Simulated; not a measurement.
# Charge state 0 of Te_H in AlH3 (R-3c), part 2 of 2

How does the lattice of AlH3 (R-3c) respond to Te_H at charge 0, and which states lie at the filling edge? The model is a cell of 64 host atoms with 1 H taken out and 1 Te put in.

Plane-wave PAW DFT, r2SCAN; relaxation and single points of a defect supercell.

So far: Starting point; Geometry, r2SCAN.

## Step 3: Single point on the relaxed structure

Level of this step: plane-wave PAW DFT, r2SCAN; single point of a neutral defect supercell on the structure relaxed with r2SCAN; PAW set soft_1.

The relaxed structure is kept and the sampling changed to a 2×2×2 shifted mesh. This run also reports how far each state near the gap is spread, and the spin density at the nuclei.

The sampling is now a 2×2×2 shifted mesh.

The input, q0_M1.point/input.yaml:

```yaml
crystal:
  checkpoint: "../q0_M1.relax_smeared.run"
  host: checkpoint
basis:
  ecutwfc: 500
  xc_grid: 2
hamiltonian:
  xc: r2scan
  pseudopotentials: { kind: paw, paw: { folder: soft_1 } }
kpoints:
  mp_grid: { grid: [2, 2, 2], shift: [0.5, 0.5, 0.5] }
magnetization:
  spin_polarized: true
  initial_magnetization: 1
  spin_locking: { lock_magnetization: hard }
scf:
  occupations: { method: fermi_dirac, width: 0.01 }
  max_iter: 80
output:
  forces: true
  eigenvalues: true
  charged_corrections:
    epsilon: [5.03, 5.03, 5.22]
    static_epsilon: [11.55, 11.55, 14.49]
    defect_position: [0.375, 0.561265, 0.688735]
  eigenstates: { localisation: true }
  populations: true
  efg: {}
  band_densities: [{ bands: [v1, v1] }, { bands: [c1, c1] }]
  write_density: true
  write_potential: true
  volumetric_format: npy
checkpoint:
  read: "../q0_M1.relax_smeared.run"
  write: "../q0_M1.point.run"
  compress: false
  write_wavefunctions: false
  write_every: 100000
```

On the command line:

```console
dft run input.yaml --threads 4 --pin off --max-ram 7536MiB --backend cpu --events-out ev --progress --plain --runs-dir out
```

Numbers of over 12 decimals in the logs are rounded to 6 here.

The log of the run:

```text
[...]
crystal.checkpoint: the structure is that of <dir>, a `relax` run, at its step 10: its result, under r2scan at a charge of 0 e; 64 atoms read, 0 with a starting moment; crystal.structure_sha256 for this input is
Te: output.efg is read without spin–orbit coupling, which moves field gradients at and beside such atoms by some per cent and up to a factor of two; PAW files take it under magnetization.noncollinear and magnetization.spin_orbit
[...]
Crystal: 64 atoms, lattice volume = 533.133 Å³
Basis set: ecut = 500 eV, 13517 PW (Γ), exchange–correlation on 144×144×144 points (8 copies of the dense FFT grid, shifted against one another)
Bands: 120, of which v1, the nominal top of the filled ones, is band 56 counted from 1 (55 counted from 0)
Symmetry: 1 space group operations
[...]
k-points: 4 of 8 (time reversal used)
[...]
Stability of the state it starts from, as read at its close in the collinear treatment: not read, because the mixer in use, unlike msr1, does not test its closes by its own steps (another_mixer); its run was given moments
Starting moments: Σ|m| = 1 μB on 64 of 64 sites; this step starts from the density that it was given
[...]
SCF iter  11: F=-16390.455114 eV  HF=-16390.455114 eV  |F-HF|=9.82e-10  |Δ(HF+E_count)|=   3.45e-9  Δρ=4.69e-7 (↑4.69e-7 ↓4.44e-7)  dr2=3.73e-9  dr2_τ=2.63e-11  dr2_m=1.02e-10  M=1.000 μB ∫|m|=1.168 μB  ethr=1.28e-11  ⟨swp⟩=7.4  Hψ=3946  notcnv=0
SCF 1 converged in 11 iterations: F = -16390.455114 eV  dr2 = 3.73e-9
[...]
this state was not tested for a lower state beside it, because the mixer in use, unlike msr1, does not test its closes by its own steps (another_mixer; see scf.mixing.algorithm and scf.lower_state_search)
SCF converged after 11 iterations
Magnetization: 1.0000 μB (56.0000 up, 55.0000 down)
Absolute magnetization: 1.1616 μB (∫|ρ↑−ρ↓|, with the PAW one-centre terms)
[...]
Per-site moments (μB) at R_I (Å): [(0.000856127, 0.694751), (0.00111309, 0.691442), (0.00162478, 0.691693), [... 61 left out ...]
Free energy (F): -16390.455114 eV
[...]
Internal energy: -16390.455114 eV  (E = F + TS)
E sigma→0 (E₀):  -16390.455114 eV
Fermi energy:    4.073053 (↑ 4.405113, ↓ 3.865027) eV
[...]
--- Forces (eV/Å), atoms counted from 1 ---
  atom   1  Al    -0.00722571     0.06803959    -0.01761135
  atom   2  Al     0.04685341     0.09622614    -0.04684008
  [... 11 atoms left out ...]
  atom  14  H     -0.05937631    -0.13734445     0.04772757
  [... 8 atoms left out ...]
  atom  23  H      0.01452875     0.09700198     0.03046002
  [... 1 atom left out ...]
  atom  25  Al     0.22272333    -0.13491945    -0.04841527
  [... 1 atom left out ...]
  atom  27  H     -0.06632927    -0.00623663     0.00742435
  atom  28  Te     0.03796971    -0.07139369    -0.00313923
  atom  29  H     -0.09311349     0.03412991    -0.03346824
  [... 13 atoms left out ...]
  atom  43  H     -0.03802490    -0.00219822    -0.03559431
  [... 2 atoms left out ...]
  atom  46  H      0.14894754    -0.01513691    -0.04960872
  [... 9 atoms left out ...]
  atom  56  H      0.04102306     0.05837490    -0.00384755
  [... 1 atom left out ...]
  atom  58  Al     0.00022121    -0.26154991     0.05298261
  [... 6 atoms left out ...]
  max |Σ_I F_I| component: 3.40e-5 eV/Å
--- PAW observables at the nuclei: V_zz in 10²¹ V/m², potentials from the cell's mean, atoms counted from 1 ---
  [... 26 lines on atoms farther from the defect left out ...]
  atom  14  H  V_zz =    +0.969132   η = 0.0973   by run symmetry: allowed
            electrostatic potential = -39.819779 V   contact ρ = 2.937099 e/Å³   contact ρ_s (e/Å³): all electrons +0.217132, valence +0.219115
  [... 16 lines on atoms farther from the defect left out ...]
  atom  23  H  V_zz =    +1.212114   η = 0.2129   by run symmetry: allowed
[...]
atom  25  Al V_zz =    -3.474727   η = 0.2648   by run symmetry: allowed
[...]
atom  27  H  V_zz =    +1.248176   η = 0.2060   by run symmetry: allowed
[...]
atom  28  Te V_zz =   +63.158958   η = 0.1582   by run symmetry: allowed
[...]
atom  29  H  V_zz =    +1.212024   η = 0.2130   by run symmetry: allowed
[...]
atom  43  H  V_zz =    +0.931270   η = 0.1537   by run symmetry: allowed
[...]
atom  46  H  V_zz =    +0.969336   η = 0.0973   by run symmetry: allowed
[...]
atom  56  H  V_zz =    +1.246725   η = 0.2064   by run symmetry: allowed
[...]
atom  58  Al V_zz =    -3.472666   η = 0.2691   by run symmetry: allowed
[...]
--- Band table (eV; the first three rows and the last of 8) ---
[...]
[... further k-points left out ...]
--- Löwdin populations: 64 sites ---
  site symbol       q [e]    m [muB]
     0     Al      2.1851     0.0055
     1     Al      2.2368     0.0104
  [... 11 atoms left out ...]
    13      H      1.2304     0.0642
  [... 8 atoms left out ...]
    22      H      1.2387     0.0007
  [... 1 atom left out ...]
    24     Al      2.3377    -0.0126
  [... 1 atom left out ...]
    26      H      1.2376     0.0007
    27     Te     15.7835     0.6942
    28      H      1.2386     0.0007
  [... 13 atoms left out ...]
    42      H      1.2474     0.0180
  [... 2 atoms left out ...]
    45      H      1.2303     0.0646
  [... 9 atoms left out ...]
    55      H      1.2375     0.0007
  [... 1 atom left out ...]
    57     Al      2.3378    -0.0126
  [... 6 atoms left out ...]
  spilling = 0.008901 (of n_electrons = 111.000000)
--- Band densities, each state counted as filled ---
  window                                       electrons  max residual (eV)  cut levels
  bands: [v1, v1]                    1.000000 + 1.000000             4.6e-4           0
  bands: [c1, c1]                    1.000000 + 1.000000             4.2e-4           0
```

The job ended after 77 s (4 threads of Arm Neoverse V2, shared host; peak memory 2.4 GiB; 4.8 min of CPU time).

Under r2SCAN at a 2×2×2 shifted mesh the largest force component on this structure is 0.26 eV/Å, so it isn't at rest in these settings.

From eigenstates.tsv, first k-point; energies on the run's zero. The participation number counts the atoms that a state is spread over, of 64; bands count from 0.

```tsv
spin	band	energy (eV)	occupation	participation	largest share on	share
down	49	1.294	1.00	37.7	H62	0.05
down	50	1.361	1.00	37.1	H14	0.05
down	51	1.424	1.00	33.3	H51	0.05
down	52	1.602	1.00	36.1	H11	0.05
down	53	2.823	1.00	9.9	Te28	0.27
down	54	2.917	1.00	7.9	Te28	0.33
down	55	4.553	0.00	6.5	Te28	0.36
down	56	5.259	0.00	47.0	Al18	0.04
down	57	5.924	0.00	55.4	H30	0.04
down	58	6.199	0.00	56.3	Al17	0.03
down	59	6.464	0.00	52.1	Al26	0.03
up	50	1.300	1.00	36.7	H12	0.05
up	51	1.395	1.00	34.0	H51	0.05
up	52	1.573	1.00	36.0	H11	0.05
up	53	2.702	1.00	10.1	Te28	0.27
up	54	2.781	1.00	8.2	Te28	0.32
up	55	3.550	1.00	6.0	Te28	0.37
up	56	5.216	0.00	47.3	Al41	0.04
up	57	5.904	0.00	55.9	H30	0.03
up	58	6.156	0.00	56.1	Al17	0.03
up	59	6.437	0.00	52.1	Al26	0.03
up	60	6.686	0.00	56.4	Al9	0.03
```

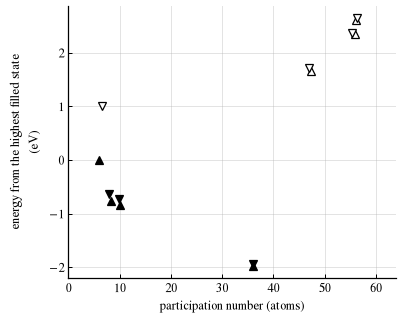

States next to the filling edge at the first k-point: energy against spread. Filled marks are occupied, open marks empty; triangles up and down are the spins.

Under r2SCAN at the first k-point of a 2×2×2 shifted mesh, the highest filled state is spin up, spread over 6 of 64 atoms, and the lowest empty one, 1.00 eV above it, is spin down, spread over 7 of 64 atoms.

Valence electrons by atom (Löwdin), nearest atoms first, with the excess over far atoms of the same element, which can also hold differences between inequivalent host sites (the log counts sites from 0):

```tsv
atom	distance from the centre (Å)	electrons	excess
Te28	0.74	15.784	-
Al58	2.11	2.338	0.125
Al25	2.11	2.338	0.125
H56	2.44	1.238	-0.005
H27	2.44	1.238	-0.005
H29	2.46	1.239	-0.004
H23	2.46	1.239	-0.004
H46	2.68	1.230	-0.012
```

The largest moments in the atoms' spheres: Te28 0.26, H46 0.06, H14 0.06, H43 0.01, H32 0.01, H13 0.01 μB.

Isotropic hyperfine couplings from the contact spin densities (Fermi contact term with core polarisation, no dipolar part), the largest:

```tsv
atom	isotope	distance from the centre (Å)	contact spin density (e/Å³)	A (MHz)
H46	1H	2.68	0.218	144.7
H14	1H	2.68	0.217	143.8
Te28	125Te	0.74	0.292	-61.6
Al9	27Al	3.44	0.254	43.9
Al50	27Al	3.44	0.254	43.9
H43	1H	2.77	0.0519	34.4
H32	1H	2.77	0.0517	34.3
Al1	27Al	4.22	0.118	20.3
Al34	27Al	4.22	0.117	20.3
Al25	27Al	2.11	-0.114	-19.8
```

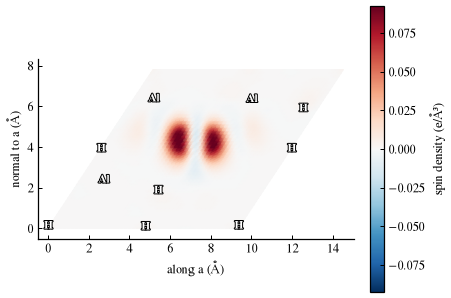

Spin density in the ac plane at fractional y = 0.561, through the centre, with atoms of Al and H within 0.45 Å of it.

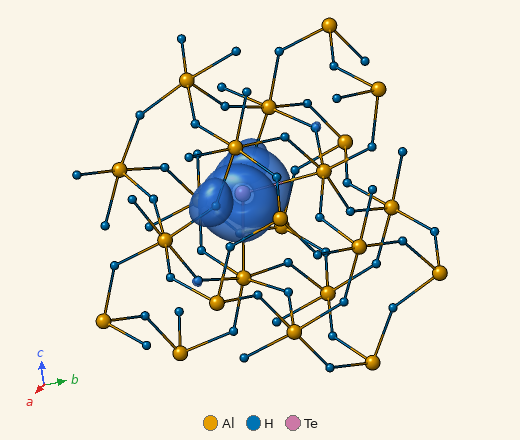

Surface of spin density = 0.028 e/Å³, which holds about 50 % of the integral of its size. Atoms within 5.5 Å of the centre are drawn.

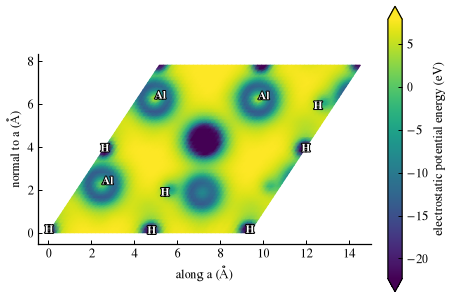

Electrostatic potential energy in the ac plane at fractional y = 0.561, through the centre, with atoms of Al and H within 0.45 Å of it. With pseudopotentials it is smooth inside the atoms' cores, unlike the true potential.

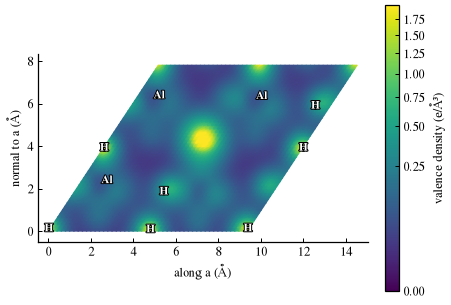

Valence density in the ac plane at fractional y = 0.561, through the centre, with atoms of Al and H within 0.45 Å of it. It is the smooth field of the valence electrons, not physical close to the nuclei. The colour scale is stretched toward low values.

From the caveats of place-levels on the r2SCAN run of this state at a 2×2×2 shifted mesh, each cut to its opening words:

- charge 0 (1 μB): its alignment with the host at atomic sites is doubtful: the cell is too small to show whether the defect's potential has decayed: take a larger one
- charge 0 (1 μB): its alignment with the host at atomic sites is doubtful: the bonds of the host's hydrogens, which are not read, differ in the charged cell from the host's by [...]
- charge 0 (1 μB): its sublattices stand up to 0.0582 Å off the host's, which by the two runs' forces adds about +0.07 eV to its energy against the host's, and moves the band [...]
- charge 0 (1 μB): flagged: stability check not made

## Step 4: Outcome

```
charge                                                                 : 0
total moment                                                           : 1.00 μB, locked in the input
energy gained in the first finished relaxation of this state as set up : 21.07 eV, from the randomly displaced start
largest displacement from the ideal sites                              : 0.74 Å
neighbours of Te28                                                     : Al 2.45, Al 2.46, H 2.47, H 2.47, H 2.54, H 2.54 Å
move of Te28 off its site                                              : 0.74 Å
highest filled state at the first k-point                              : spin up, spread over 6 of 64 atoms
lowest empty state at the first k-point                                : 1.00 eV above it, spin down, spread over 7 of 64 atoms
```

What this shows: At charge 0 the cell relaxes by 21.07 eV from its start (a figure that depends in part on that start) in its first finished relaxation; after the last one (r2SCAN) atoms stand up to 0.74 Å from the ideal sites; at the first k-point the highest filled state is spread over 6 of 64 atoms and the lowest empty one lies 1.00 eV above it. place-levels (r2SCAN) holds charge 0 at 1 μB, and puts (0/−1) at 2.62 eV above the valence top, with a gap of 3.05 eV. The energy fell by 21.069 eV from the randomly displaced start; against the sites as typed, Te28 ends farthest off, by 0.74 Å, once the mean shift is taken out. Te28 ends 0.74 Å from where it was put, so the defect's name tells the start alone. Limits: the images are only 8.9 Å apart; r2SCAN makes the gap too small and tends to spread out bound carriers; spin–orbit coupling, which can matter with heavy atoms, is left out; force components of up to 0.26 eV/Å remain in a run at the final settings.

[Logs are printed without paths, hosts, clocks, repeated set-up lines and the standing remarks that a program may print on its own settings, such as how far it seeks lower states.]

[Hosts, paths, dates, database ids (printed as entryN), source tags and the programs' standing remarks are cut or masked in the printed files.]

[A defect's name tells the site on which it was built; relaxed atoms can leave that site.]

[For some hosts the program warned that the k-mesh of the response run may be too coarse for force constants and the static dielectric constant; such warnings are not shown here.]
